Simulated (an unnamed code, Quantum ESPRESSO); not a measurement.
# Bands by layer and vacuum level of monolayer H-MoSe2, part 4 of 7

Aim: the bands that angle-resolved photoemission would see on monolayer H-MoSe2, and the vacuum level.

From the literature, measured:
- Band energy, valence band maximum at K above valence band at Gamma: 0.4 eV (constant-current scanning tunnelling spectroscopy; MBE-grown monolayer on graphite; 77 K; K-point edge taken as mid-point of the transition from TMD to graphite states; MoSe2 spectrum not shown in the passage). “Visualizing band offsets and edge states in bilayer–monolayer transition metal dichalcogenides lateral heterojunction”, 2016, pmc:4735610.
- Band energy, STS feature V2 (band 1 near Gamma), depth below VBM at K: 0.44 eV (STS dI/dV peak; MBE ~0.8 ML film on epitaxial bilayer graphene; 5 K; STS density-of-states peak, assigned to band 1 near Gamma by comparison with ARPES (0.39 eV)). “Observation of giant bandgap renormalization and excitonic effects in a monolayer transition metal dichalcogenide semiconductor”, 2014, arxiv:1404.2331.
- Work function, first field emission resonance, centre of triangular domain (approximates local work function): 4.88 eV (field emission resonances in dz/dV STS; MBE-grown single layer on graphite, pristine triangular domain; 77 K; First field emission resonance, only related to the local work function; tip field shifts it; nanometre-sized domain on HOPG). “Selective self-assembly of 2,3-diaminophenazine molecules on MoSe2 mirror twin boundaries”, 2019, pmc:6599086.

The unnamed code and Quantum ESPRESSO 7.5; DFT, LDA, plane-wave PAW, default files, scalar-relativistic (the session's first sound run).

So far, gap on the k-mesh (eV): step 2 (the crystal that the slab is cut from) 0.851.

## 5. The same cell in Quantum ESPRESSO

This step: DFT, LDA, plane waves, ultrasoft GBRV pseudopotentials, scalar-relativistic (Quantum ESPRESSO 7.5).

The main run's cell is run in Quantum ESPRESSO, with other potentials, to see which digits hang on the program.

scf.in

```
&control
  calculation = 'scf'
  prefix = 'pes'
  outdir = './tmp'
  pseudo_dir = './pp'
  tprnfor = .true.
/
&system
  ibrav = 0
  nat = 3
  ntyp = 2
  ecutwfc = 40.0
  ecutrho = 200.0
  occupations = 'smearing'
  nbnd = 21
  smearing = 'fd'
  degauss = 0.00147
/
&electrons
  conv_thr = 1.8e-08
  mixing_beta = 0.3
  electron_maxstep = 120
  mixing_mode = 'local-TF'
/
ATOMIC_SPECIES
Se 78.9710 se_lda_v1.uspp.F.UPF
Mo 95.9500 mo_lda_v1.uspp.F.UPF
CELL_PARAMETERS angstrom
 3.207597680 -0.000000000 -0.000000000
 -1.603798840 2.777861076 0.000000000
 -0.000000000 0.000000000 18.225535999
ATOMIC_POSITIONS crystal
Se -0.000000000 -0.000000000 0.591150361
Mo 0.333333333 0.666666667 0.499940976
Se -0.000000000 -0.000000000 0.408731329
K_POINTS automatic
12 12 1 0 0 0
```

Command:

```sh
$ OMP_NUM_THREADS=1 mpirun -n 4 pw.x -nk 4 -in scf.in > scf.out
```

The program printed:

```text
Program PWSCF v.7.5 starts

     This program is part of the open-source Quantum ESPRESSO suite
     for quantum simulation of materials; please cite
         "P. Giannozzi et al., J. Phys.:Condens. Matter 21 395502 (2009);
         "P. Giannozzi et al., J. Phys.:Condens. Matter 29 465901 (2017);
         "P. Giannozzi et al., J. Chem. Phys. 152 154105 (2020);
          URL
     in publications or presentations arising from this work. More details at

     Parallel version (MPI & OpenMP), running on       4 processor cores
     Number of MPI processes:                 4
     Threads/MPI process:                     1

     MPI processes distributed on     1 nodes
     27165 MiB available memory on the printing compute node when the environment starts

     Current dimensions of program PWSCF are:
     Max number of different atomic species (ntypx) = 10
     Max number of k-points (npk) =  40000
     Max angular momentum in pseudopotentials (lmaxx) =  4
     Message from routine setup:
     using ibrav=0 with symmetry is DISCOURAGED, use correct ibrav instead

     K-points division:     npool     =       4
     Subspace diagonalization in iterative solution of the eigenvalue problem:
     a serial algorithm will be used

     G-vector sticks info
     --------------------
     sticks:   dense  smooth     PW     G-vecs:    dense   smooth      PW
     Sum         511     409    121                52433    37399    6413

     Using Slab Decomposition

     bravais-lattice index     =            0
     lattice parameter (alat)  =       6.0615  a.u.
     unit-cell volume          =    1095.8909 (a.u.)^3
     number of atoms/cell      =            3
     number of atomic types    =            2
     number of electrons       =        26.00
     number of Kohn-Sham states=           21
     kinetic-energy cutoff     =      40.0000  Ry
     charge density cutoff     =     200.0000  Ry
     scf convergence threshold =      1.8E-08
     mixing beta               =       0.3000
     number of iterations used =            8  local-TF  mixing
     Exchange-correlation= SLA  PZ   NOGX NOGC
                           (   1   1   0   0   0   0   0)

     celldm(1)=   6.061481  celldm(2)=   0.000000  celldm(3)=   0.000000
     celldm(4)=   0.000000  celldm(5)=   0.000000  celldm(6)=   0.000000

     crystal axes: (cart. coord. in units of alat)
               a(1) = (   1.000000  -0.000000  -0.000000 )
               a(2) = (  -0.500000   0.866025   0.000000 )
               a(3) = (  -0.000000   0.000000   5.681989 )

     reciprocal axes: (cart. coord. in units 2 pi/alat)
               b(1) = (  1.000000  0.577350  0.000000 )
               b(2) = (  0.000000  1.154701  0.000000 )
               b(3) = (  0.000000  0.000000  0.175995 )

     PseudoPot. # 1 for Se read from file:
     ./pp/se_lda_v1.uspp.F.UPF
     Pseudo is Ultrasoft + core correction, Zval =  6.0
     Generated by new atomic code, or converted to UPF format
     Using radial grid of  877 points,  6 beta functions with:
                l(1) =   0
                l(2) =   0
                l(3) =   1
                l(4) =   1
                l(5) =   2
                l(6) =   2
     Q(r) pseudized with  8 coefficients,  rinner =    1.300   1.300   1.300
                                                       1.300   1.300

     PseudoPot. # 2 for Mo read from file:
     ./pp/mo_lda_v1.uspp.F.UPF
     Pseudo is Ultrasoft + core correction, Zval = 14.0
     Generated by new atomic code, or converted to UPF format
     Using radial grid of  889 points,  6 beta functions with:
                l(1) =   0
                l(2) =   0
                l(3) =   1
                l(4) =   1
                l(5) =   2
                l(6) =   2
     Q(r) pseudized with  6 coefficients,  rinner =    1.000   1.000   1.000
                                                       1.000   1.000

     atomic species   valence    mass     pseudopotential
     Se                6.00    78.97100     Se( 1.00)
     Mo               14.00    95.95000     Mo( 1.00)

      6 Sym. Ops. (no inversion) found

   Cartesian axes

     site n.     atom                  positions (alat units)
         1        Se     tau(   1) = (   0.0000000   0.0000000   3.3589101  )
         2        Mo     tau(   2) = (  -0.0000000   0.5773503   2.8406593  )
         3        Se     tau(   3) = (   0.0000000   0.0000000   2.3224071  )

     number of k points=    19  Fermi-Dirac smearing, width (Ry)=  0.0015
                       cart. coord. in units 2pi/alat
        k(    1) = (   0.0000000   0.0000000   0.0000000), wk =   0.0138889
        k(    2) = (   0.0000000   0.0962250   0.0000000), wk =   0.0833333
        k(    3) = (   0.0000000   0.1924501   0.0000000), wk =   0.0833333
        k(    4) = (   0.0000000   0.2886751   0.0000000), wk =   0.0833333
        k(    5) = (   0.0000000   0.3849002   0.0000000), wk =   0.0833333
        k(    6) = (   0.0000000   0.4811252   0.0000000), wk =   0.0833333
        k(    7) = (   0.0000000  -0.5773503   0.0000000), wk =   0.0416667
        k(    8) = (   0.0833333   0.1443376   0.0000000), wk =   0.0833333
        k(    9) = (   0.0833333   0.2405626   0.0000000), wk =   0.1666667
        k(   10) = (   0.0833333   0.3367877   0.0000000), wk =   0.1666667
        k(   11) = (   0.0833333   0.4330127   0.0000000), wk =   0.1666667
        k(   12) = (   0.0833333   0.5292377   0.0000000), wk =   0.1666667
        k(   13) = (   0.1666667   0.2886751   0.0000000), wk =   0.0833333
        k(   14) = (   0.1666667   0.3849002   0.0000000), wk =   0.1666667
        k(   15) = (   0.1666667   0.4811252   0.0000000), wk =   0.1666667
        k(   16) = (   0.1666667   0.5773503   0.0000000), wk =   0.0833333
        k(   17) = (   0.2500000   0.4330127   0.0000000), wk =   0.0833333
        k(   18) = (   0.2500000   0.5292377   0.0000000), wk =   0.1666667
        k(   19) = (   0.3333333   0.5773503   0.0000000), wk =   0.0277778

     Dense  grid:    52433 G-vectors     FFT dimensions: (  27,  27, 160)

     Smooth grid:    37399 G-vectors     FFT dimensions: (  25,  25, 144)

     Initial potential from superposition of free atoms

     starting charge      25.9990, renormalised to      26.0000

     negative rho (up, down):  2.470E-03 0.000E+00
     Starting wfcs are   21 randomized atomic wfcs

     Self-consistent Calculation

[...]
Davidson diagonalization with overlap
     ethr =  4.64E-06,  avg # of iterations =  6.7

     negative rho (up, down):  2.295E-03 0.000E+00

     total energy              =    -226.02497074 Ry
     estimated scf accuracy    <       0.00027490 Ry

     iteration #  9     ecut=    40.00 Ry     beta= 0.30
     Davidson diagonalization with overlap
     ethr =  1.06E-06,  avg # of iterations =  5.5

     negative rho (up, down):  3.313E-03 0.000E+00

     total energy              =    -226.02502204 Ry
     estimated scf accuracy    <       0.00024198 Ry

     iteration # 10     ecut=    40.00 Ry     beta= 0.30
     Davidson diagonalization with overlap
     ethr =  9.31E-07,  avg # of iterations =  4.3

     negative rho (up, down):  2.903E-03 0.000E+00

     total energy              =    -226.02507283 Ry
     estimated scf accuracy    <       0.00002810 Ry

     iteration # 11     ecut=    40.00 Ry     beta= 0.30
     Davidson diagonalization with overlap
     ethr =  1.08E-07,  avg # of iterations =  4.8

     negative rho (up, down):  2.535E-03 0.000E+00

     total energy              =    -226.02507899 Ry
     estimated scf accuracy    <       0.00000836 Ry

     iteration # 12     ecut=    40.00 Ry     beta= 0.30
     Davidson diagonalization with overlap
     ethr =  3.22E-08,  avg # of iterations =  3.3

     negative rho (up, down):  2.536E-03 0.000E+00

     total energy              =    -226.02508123 Ry
     estimated scf accuracy    <       0.00000005 Ry

     iteration # 13     ecut=    40.00 Ry     beta= 0.30
     Davidson diagonalization with overlap
     ethr =  1.87E-10,  avg # of iterations =  4.3

     negative rho (up, down):  2.538E-03 0.000E+00

     total energy              =    -226.02508133 Ry
     estimated scf accuracy    <       0.00000004 Ry

     iteration # 14     ecut=    40.00 Ry     beta= 0.30
     Davidson diagonalization with overlap
     ethr =  1.55E-10,  avg # of iterations =  2.0

     negative rho (up, down):  2.531E-03 0.000E+00

     End of self-consistent calculation

          k = 0.0000 0.0000 0.0000 (  4641 PWs)   bands (ev):

   -60.3507 -34.6348 -34.3473 -34.3473 -14.3934 -13.3143  -5.5114  -1.9030
    -1.9030  -1.8756  -0.8197  -0.8197  -0.2712   3.4101   3.4101   3.6758
     3.6758   4.8437   5.2663   5.7552   6.8154

          k = 0.0000 0.0962 0.0000 (  4631 PWs)   bands (ev):

   -60.3484 -34.6297 -34.3715 -34.3528 -14.2857 -13.2557  -5.3812  -2.1680
    -2.1410  -1.7930  -0.9935  -0.7166  -0.2786   3.0919   3.1545   3.5086
     3.5663   5.0328   5.4099   5.9903   7.2798

          k = 0.0000 0.1925 0.0000 (  4671 PWs)   bands (ev):

   -60.3420 -34.6156 -34.4372 -34.3677 -13.9765 -13.0875  -5.0371  -2.8137
    -2.6906  -1.4851  -1.4041  -0.7911  -0.3876   2.3806   2.7639   3.1210
     3.9095   5.4424   5.8179   6.4188   7.9048

          k = 0.0000 0.2887 0.0000 (  4673 PWs)   bands (ev):

   -60.3333 -34.5963 -34.5257 -34.3880 -13.5100 -12.8353  -4.7033  -3.5061
    -3.3734  -1.8662  -1.1861  -1.0511  -0.7050   2.0592   2.7235   2.9581
     4.2374   6.0487   6.4468   6.9727   8.3869

          k = 0.0000 0.3849 0.0000 (  4678 PWs)   bands (ev):

   -60.3245 -34.6130 -34.5769 -34.4082 -12.9707 -12.5498  -4.9766  -4.1047
    -3.7240  -2.2565  -1.5597  -0.9053  -0.6181   2.2184   2.4752   3.4224
     4.4525   6.7741   7.1524   7.6246   7.7949

          k = 0.0000 0.4811 0.0000 (  4688 PWs)   bands (ev):

   -60.3181 -34.6761 -34.5627 -34.4229 -12.5047 -12.3125  -5.5590  -4.6840
    -3.7484  -2.5106  -1.7642  -0.7097  -0.3269   2.4186   2.5698   3.8038
     4.5577   6.4297   7.5096   7.5243   8.4266

          k = 0.0000-0.5774 0.0000 (  4684 PWs)   bands (ev):

   -60.3157 -34.6991 -34.5575 -34.4283 -12.3119 -12.2180  -5.8157  -4.9053
    -3.7845  -2.5983  -1.8248  -0.5318  -0.2328   2.4346   2.7853   3.9332
     4.5874   5.8426   7.6670   7.8684   8.4767

          k = 0.0833 0.1443 0.0000 (  4662 PWs)   bands (ev):

   -60.3440 -34.6201 -34.4152 -34.3642 -14.0772 -13.1421  -5.1413  -2.6119
    -2.4975  -1.5964  -1.4261  -0.5948  -0.3343   2.5770   2.7463   3.1884
     3.8338   5.3179   5.6873   6.3043   7.7854

          k = 0.0833 0.2406 0.0000 (  4665 PWs)   bands (ev):

[...]
4.1700   5.8297   6.2141   6.8000   8.2535

          k = 0.0833 0.3368 0.0000 (  4664 PWs)   bands (ev):

[...]
4.3920   6.5317   6.9186   7.4506   8.4547

          k = 0.0833 0.4330 0.0000 (  4678 PWs)   bands (ev):

[...]
4.4291   7.0318   7.5030   7.6023   8.2840

          k = 0.0833 0.5292 0.0000 (  4678 PWs)   bands (ev):

[...]
4.2712   6.1012   8.1123   8.1194   8.7615

          k = 0.1667 0.2887 0.0000 (  4672 PWs)   bands (ev):

[...]
4.3988   6.4501   6.8338   7.4020   8.7677

          k = 0.1667 0.3849 0.0000 (  4675 PWs)   bands (ev):

[...]
4.5035   7.2024   7.5757   8.0102   8.2262

          k = 0.1667 0.4811 0.0000 (  4703 PWs)   bands (ev):

[...]
4.5313   6.7372   8.2649   8.2665   9.1238

          k = 0.1667 0.5774 0.0000 (  4698 PWs)   bands (ev):

   -60.3137 -34.6704 -34.5531 -34.4834 -12.1763 -12.1252  -5.4184  -4.9889
    -3.6497  -2.9100  -2.0993  -1.7986  -0.0048   2.3328   3.1296   3.3830
     4.5306   6.1897   8.6629   8.9600   9.1994

          k = 0.2500 0.4330 0.0000 (  4706 PWs)   bands (ev):

   -60.3157 -34.6343 -34.5576 -34.4953 -12.3564 -12.2105  -4.9969  -4.6985
    -3.3419  -3.1329  -2.7355  -1.4854  -0.1959   2.2066   2.9547   2.9742
     4.6967   7.2769   8.0967   8.2863   8.7965

          k = 0.2500 0.5292 0.0000 (  4720 PWs)   bands (ev):

   -60.3125 -34.6387 -34.5505 -34.5304 -12.0977 -12.0692  -5.0619  -4.9850
    -3.5917  -2.9935  -2.9932  -1.8507   0.0670   2.1573   2.9152   3.3636
     4.8993   6.6868   7.9627   8.8622   9.5268

          k = 0.3333 0.5774 0.0000 (  4740 PWs)   bands (ev):

   -60.3113 -34.6126 -34.5712 -34.5479 -12.0133 -12.0047  -5.1853  -4.5971
    -4.0168  -3.2076  -2.9202  -2.0173   0.2267   1.9837   2.7675   3.6188
     5.0904   7.0640   7.0804   9.2006  10.3170

     the Fermi energy is     1.0783 ev

!    total energy              =    -226.02508134 Ry
     estimated scf accuracy    <          6.6E-09 Ry
     smearing contrib. (-TS)   =       0.00000000 Ry
     internal energy E=F+TS    =    -226.02508134 Ry

     The total energy is F=E-TS. E is the sum of the following terms:
     one-electron contribution =    -927.60457287 Ry
     hartree contribution      =     465.67692884 Ry
     xc contribution           =     -78.00638339 Ry
     ewald contribution        =     313.90894609 Ry

     convergence has been achieved in  14 iterations

     negative rho (up, down):  2.531E-03 0.000E+00

     Forces acting on atoms (cartesian axes, Ry/au):

     atom    1 type  1   force =     0.00000000    0.00000000    0.00567868
     atom    2 type  2   force =     0.00000000   -0.00000000   -0.00000063
     atom    3 type  1   force =     0.00000000    0.00000000   -0.00567805

     Total force =     0.008030     Total SCF correction =     0.000095

     XML data file, charge density, pseudopotentials, collected wavefunctions

     Called by init_run:

     Called by electrons:

     Called by c_bands:

     Called by *egterg:

     Called by h_psi:

     General routines

     Parallel routines

=------------------------------------------------------------------------------=
   JOB DONE.
=------------------------------------------------------------------------------=
```

This step gave:

- free energy: -3075.2279 eV
- Fermi energy: 1.078 eV
- gap on the k-mesh: 1.598 eV

## 6. Quantum ESPRESSO: planar potential

pp.x writes the bare plus Hartree potential and average.x takes its planar mean, whose flat part in the vacuum is the vacuum level.

pp.in

```
&inputpp
  prefix = 'pes'
  outdir = './tmp'
  filplot = 'v.dat'
  plot_num = 11
/
```

average.in

```
1
v.dat
1.0
400
3
3.779
```

Command:

```sh
$ OMP_NUM_THREADS=1 pp.x -in pp.in > pp.out
$ OMP_NUM_THREADS=1 average.x < average.in > average.out
```

The program printed:

```text
[banner, memory and clock lines left out]
Program POST-PROC v.7.5 starts

          URL

     ./tmp/pes.save/

     IMPORTANT: XC functional enforced from input :
     Exchange-correlation= PZ
                           (   1   1   0   0   0   0   0)
     Any further DFT definition will be discarded
     Please, verify this is what you really want

     G-vector sticks info

     negative rho (up, down):  2.531E-03 0.000E+00

     Calling punch_plot, plot_num =  11
     Writing data to file  v.dat
     Message from routine chdens:
     namelist plot not found or invalid, exiting
```

Numbers from this step:

* ionisation potential, upper face: 5.534 eV
* upper vacuum level less the lowest empty level (Kohn–Sham affinity): 3.935 eV
* ionisation potential, lower face: 5.534 eV

From the valence-band maximum. The planar mean, electrostatic potential by z:

```
z (Å)  planar mean, electrostatic potential (eV)
    0                                       5.53
    1                                       5.53
    2                                       5.53
    3                                       5.53
    4                                       5.53
    5                                       5.50
    6                                       4.78
    7                                      -8.43
    8                                      -7.83
    9                                      -25.2
   10                                      -5.24
   11                                      -14.7
   12                                       4.06
   13                                       5.46
   14                                       5.53
   15                                       5.53
   16                                       5.53
   17                                       5.53
   18                                       5.53
```

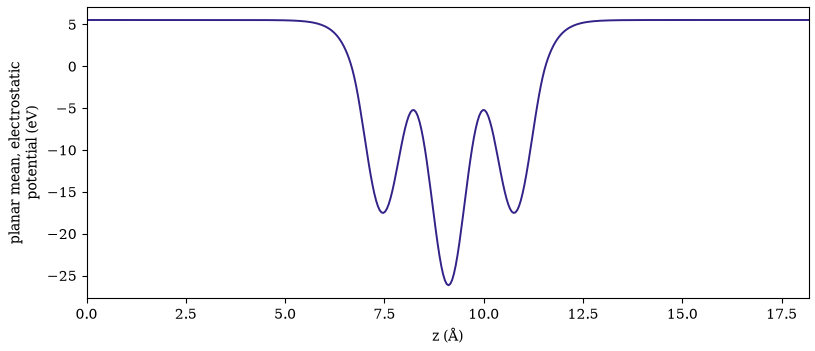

Planar mean, electrostatic potential, plotted against z.

[end of part 4 of 7]

[Logs are printed without paths, hosts, clocks, repeated set-up lines and the standing remarks that a program may print on its own settings, such as how far it seeks lower states.]

[Hosts, paths, dates, database ids (printed as entryN), source tags and the programs' standing remarks are cut or masked in the printed files.]

[Maps of the electrostatic potential energy from the unnamed code leave out the sawtooth potential of an applied field or a dipole correction, so their vacuum need not be flat; work functions include it.]
